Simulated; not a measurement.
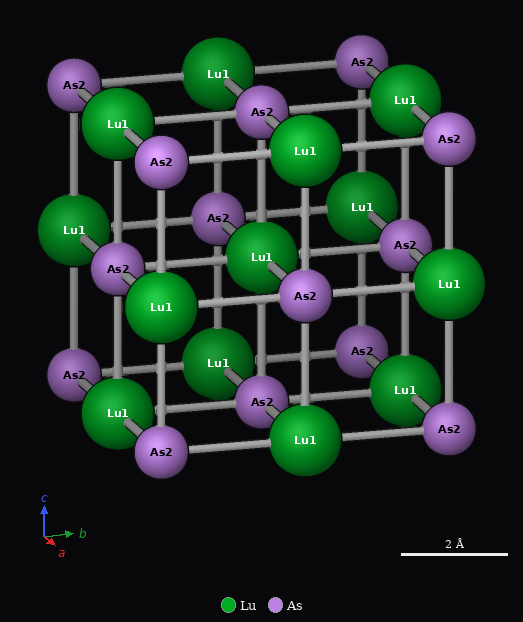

The input geometry (ball-and-stick view of the cell 4 times as large as that of the calculation, set on its symmetry axes, seen slightly off an axis; atoms are numbered from 1 in the order of the input).

## Single-point calculation, with input and output: LuAs

- system: LuAs (Fm-3m, 2 atoms in the cell)
- method: DFT, r2SCAN, plane waves, PAW, no spin polarisation

The structure derives from a Materials Project entry. The geometry comes from this level: r2SCAN. Figures and captions count atoms from 1; the log counts them from 0 in places.

**Input file**
```yaml
crystal:
  lattice:
    - [0.0, 2.839240569, 2.839240569]
    - [2.839240569, 0.0, 2.839240569]
    - [2.839240569, 2.839240569, 0.0]
  atoms:
    - { symbol: Lu, position: [0.5, 0.5, 0.5] }
    - { symbol: As, position: [0.0, 0.0, 0.0] }
kpoints:
  mp_grid: { grid: [8, 8, 8] }
  band_path:
    path:
      - [0.0, 0.0, 0.0]
      - [0.5, 0.0, 0.5]
      - [0.625, 0.25, 0.625]
      - [0.375, 0.375, 0.75]
      - [0.5, 0.5, 0.5]
      - [0.5, 0.25, 0.75]
    npoints: 1
hamiltonian:
  xc: r2scan
scf:
  occupations: { method: fermi_dirac, width: 0.02 }
  n_extra_bands: 4
output:
  forces: true
  stress: true
  eigenvalues: true
```

Launch command:
```bash
dft run input.yaml --threads 2 --pin off --max-ram 4608MiB --backend cpu --events-out ev --progress --plain --runs-dir out
```

**Log**
```
scf.n_extra_bands = 4 over 20 filled bands (N_el = 40.0): the run solves 24 bands
Engine: dft, aarch64-unknown-linux-gnu
Pseudopotentials: kind: paw
Pseudopotential: Lu, paw, valence charge 25, recommended cutoff 500 eV (meta_gga), Lu.paw
Pseudopotential: As, paw, valence charge 15, recommended cutoff 500 eV (meta_gga), As.paw
Functional definition: r2SCAN
  parameter k0 = 0.174
  parameter k1 = 0.065
  parameter a1 = 4.9479
  exchange = r2scan_x(k0 = k0, k1 = k1, a1 = a1)
  correlation = r2scan_c
Crystal: 2 atoms, lattice volume = 45.776 Å³
Basis set: ecut = 500 eV, 1211 PW (Γ), exchange–correlation on 120×120×120 points (64 copies of the dense FFT grid, shifted against one another)
Bands: 24, of which v1, the nominal top of the filled ones, is band 20 counted from 1 (19 counted from 0)
Symmetry: 48 space group operations
Space group: Fm-3m (ITA 225), of the structure as read, at distance tolerance 3.6e-5 Å
k-points: 29 of 512
Non-local potential: Lu, projectors of the file, l = 0: 3, l = 1: 2, l = 2: 2, l = 3: 3
Non-local potential: As, projectors of the file, l = 0: 2, l = 1: 2, l = 2: 3, l = 3: 1
PAW form: soft (Blöchl's): semilocal exchange-correlation on the pseudo side does not see the compensation charge
PAW frozen core: Lu, regenerated for the run's functional (the file was generated under x = pbe(κ = 0.804, μ = 0.2195149727645171), c = pbe(β = 0.06672455060314922))
PAW frozen core: As, regenerated for the run's functional (the file was generated under x = pbe(κ = 0.804, μ = 0.2195149727645171), c = pbe(β = 0.06672455060314922))
PAW one-centre angular grid: Lu, 974 points (default); XC on 160 Gauss nodes
PAW one-centre angular grid: As, 590 points (default); XC on 160 Gauss nodes
Initial density: superposition of atomic densities (neutral atoms: chi_scale 0, normalization atom), corrected by the library's trained network
Initial wavefunctions: pseudopotential atomic-orbital guess
Functional: x = r2scan, c = r2scan; τ floored in thin density (d = 2e-4 eV/Å³)
SCF iter   1: F=—  HF=-19611.688040 eV  |F-HF|=—  |Δ(HF+E_count)|=         —  Δρ=9.21e-3  dr2=4.13e-2  dr2_τ=1.76e-2  ethr=1.77e-3  ⟨swp⟩=5.1  Hψ=3396  notcnv=0
preconditioner: auto → none  [insulator: Δε(μ)=0.141 eV  Ē_g=13.877 eV  σ=0.020 eV  W_gap=0.94  n_scr=14 (ndim 8)  ℏωp=29.0 eV  f_vac=0.000  D(μ)=0.09/eV (n_scr^D=0)  ε∞_Penn≈5.4]
SCF iter   2: F=—  HF=-19611.698975 eV  |F-HF|=—  |Δ(HF+E_count)|=   1.09e-2  Δρ=6.81e-3  dr2=1.25e-2  dr2_τ=3.19e-3  ethr=1.03e-4  ⟨swp⟩=3.8  Hψ=2366  notcnv=0  defer=1
SCF iter   3: F=—  HF=-19611.685858 eV  |F-HF|=—  |Δ(HF+E_count)|=   1.31e-2  Δρ=2.49e-3  dr2=1.30e-3  dr2_τ=2.10e-4  ethr=3.13e-5  ⟨swp⟩=3.9  Hψ=2072  notcnv=0  defer=1
SCF iter   4: F=—  HF=-19611.686057 eV  |F-HF|=—  |Δ(HF+E_count)|=   1.99e-4  Δρ=1.19e-3  dr2=2.44e-4  dr2_τ=2.55e-5  ethr=3.24e-6  ⟨swp⟩=2.0  Hψ=1366  notcnv=0  defer=1
SCF iter   5: F=—  HF=-19611.686166 eV  |F-HF|=—  |Δ(HF+E_count)|=   1.09e-4  Δρ=1.34e-4  dr2=3.66e-6  dr2_τ=2.36e-7  ethr=6.09e-7  ⟨swp⟩=2.0  Hψ=1054  notcnv=0  defer=1
SCF iter   6: F=—  HF=-19611.686169 eV  |F-HF|=—  |Δ(HF+E_count)|=   2.50e-6  Δρ=2.40e-5  dr2=1.07e-7  dr2_τ=2.49e-8  ethr=9.15e-9  ⟨swp⟩=2.8  Hψ=1479  notcnv=0  defer=1
SCF iter   7: F=-19611.686169 eV  HF=-19611.686169 eV  |F-HF|=6.22e-9  |Δ(HF+E_count)|=   1.20e-7  Δρ=4.99e-6  dr2=7.56e-9  dr2_τ=1.54e-9  ethr=2.50e-10  ⟨swp⟩=7.9  Hψ=3819  notcnv=0
SCF 1 converged in 7 iterations: F = -19611.686169 eV  dr2 = 7.56e-9
  greatest PAW one-centre occupation: 0.999 electrons in one spin orbital (limit 2), on the As atom at site 1 (counted from 0), in its partial waves of l = 2
NSCF: frozen V_eff on 6 k-points
SCF converged after 7 iterations
Free energy (F): -19611.686169 eV
Harris-Foulkes:  -19611.686169 eV  (|F-HF|=6.22e-9)
Internal energy: -19611.685822 eV  (E = F + TS)
E sigma→0 (E₀):  -19611.685995 eV
Entropy (-TS):   -0.000347 eV (-0.174 meV/atom)
Fermi energy:    13.302926 eV
--- Per-component energies (eV) ---
  E_band       = -203.550316
  E_kinetic    = 524.354262
  E_local      = -8218.526759  (includes V_loc(G=0)·N_el)
  E_nonlocal   = -100.933762
  E_hartree    = 3683.238278
  E_xc         = -290.765694
  E_vxc        = -378.845743  (∫ρ·V_xc dr)
  E_paw        = -9230.779879  (= ΣΔE_a)
  E_vpaw       = 583.803249  (= ΣTr[D̂ρ^β])
  E_aug_tail   = 0.000006  (compensation charges beyond the density's cutoff)
  E_vtau       = 20.122240  (kinetic-family band-sum trace: ∫τ·v_τ [+ j·A + Jᵃ·Aᵃ] dr)
  E_ewald      = -5977.492390
  E_core_change = -0.779885  (= ΣΔE_core)
  E_smearing   = -0.000347  (= −TS)
  E_closure    = 0.000000  (closes the sum)
  Σ components = -19611.686169   (vs F -19611.686169, Δ=0.00e0)
--- Forces (eV/Å), atoms counted from 1 ---
  atom   1  Lu     0.00000000     0.00000000     0.00000000
  atom   2  As    -0.00000000     0.00000000    -0.00000000
  max |Σ_I F_I| component: 1.07e-28 eV/Å
--- Stress (GPa, compression-positive) ---
       -0.006795       0.000000      -0.000000
        0.000000      -0.006795       0.000000
        0.000000      -0.000000      -0.006795
  P = ⅓ Tr σ = -0.0068 GPa (-0.068 kbar)
--- Band table (eV; the first three rows and the last of 29) ---
  k-point 0: bands = ["-44.3895", "-21.7412", "-21.7412", "-21.7239", "-21.7239", "-21.7239", "-14.3852", "-14.3852", "-14.3852", "1.3297", "8.4087", "8.4087", "8.4087", "8.4558", "8.4981", "8.4981", "8.4981", "13.9403", "13.9403", "13.9403", "15.1794", "15.1794", "15.1794", "16.0072"]
  k-point 1: bands = ["-44.3889", "-21.7415", "-21.7415", "-21.7238", "-21.7237", "-21.7237", "-14.4056", "-14.3860", "-14.3860", "1.5281", "8.4033", "8.4172", "8.4172", "8.4586", "8.4933", "8.4933", "8.4983", "12.4721", "13.1050", "13.1050", "15.5192", "15.5192", "15.5909", "17.0742"]
  k-point 2: bands = ["-44.3876", "-21.7424", "-21.7424", "-21.7237", "-21.7233", "-21.7233", "-14.4544", "-14.3881", "-14.3881", "2.0660", "8.3879", "8.4405", "8.4405", "8.4655", "8.4825", "8.4825", "8.4989", "10.5090", "12.0717", "12.0717", "15.9232", "16.2520", "16.2520", "18.9948"]
  k-point 28: bands = ["-44.3845", "-21.7423", "-21.7404", "-21.7232", "-21.7232", "-21.7216", "-14.4641", "-14.4641", "-14.4303", "2.9598", "8.4333", "8.4566", "8.4566", "8.4780", "8.4780", "8.4860", "8.4984", "10.4824", "10.4824", "10.5766", "16.7369", "16.7369", "17.1243", "18.8655"]
```

**Results in brief**

| quantity | value |
| --- | --- |
| outcome | converged |
| space group (tolerance 0.01 Å) | Fm-3m (225) |
| electrons treated | 40 |
| free energy | −19611.6862 eV |
| Fermi energy | 13.303 eV |
| band gap | none (metallic) |
| pressure | −0.01 GPa |
| largest force (length of the vector) | under 0.001 eV/Å |
| hardware | 2 threads of Arm Neoverse V1, 24 GiB of memory available, shared host |
| wall time | 3.4 s (CPU time 6.2 s) |
| peak memory | 0.46 GiB |
